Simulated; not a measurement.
# Relaxation around a Ca interstitial in CaO

A Ca interstitial in CaO, a crystal with space group Fm3̄m: neutral, in a supercell of 55 atoms. The atoms were relaxed with r²SCAN.

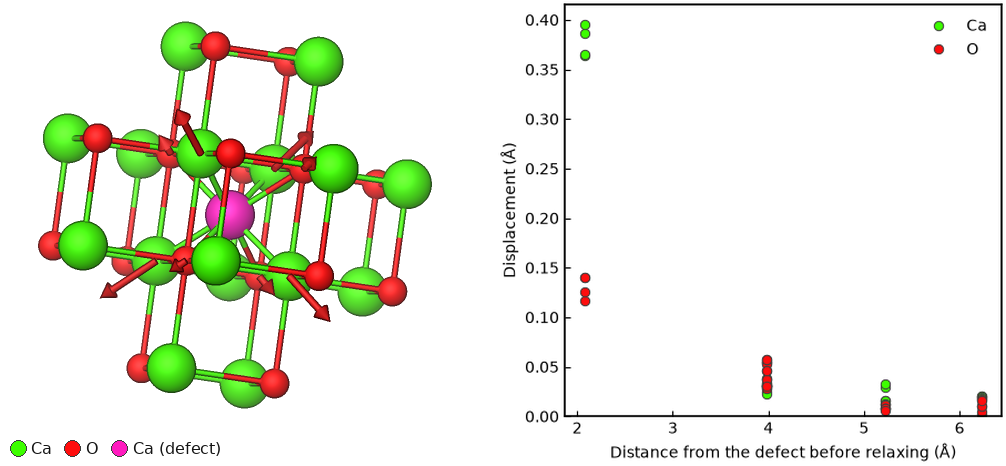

Left: the surroundings of the defect before relaxing, with arrows 4 times as long as the displacements. Right: how far each other atom moves.

The nearest neighbours of the Ca atom are four O and four Ca. Their distance from it grows from 2.08 to 2.30 Å on average. They don't all do so alike: afterwards they lie between 2.14 and 2.47 Å away. The largest displacement of another atom is 0.40 Å; beyond 5.1 Å, half the shortest distance between a defect and its periodic image, no atom moves by more than 0.04 Å.

Run time: 3.6 min on 8 threads of Arm Neoverse N1, shared host (relaxation of atoms, r2SCAN, Ca28O27, 55 atoms, k-mesh 1×1×1, cutoff 500 eV).
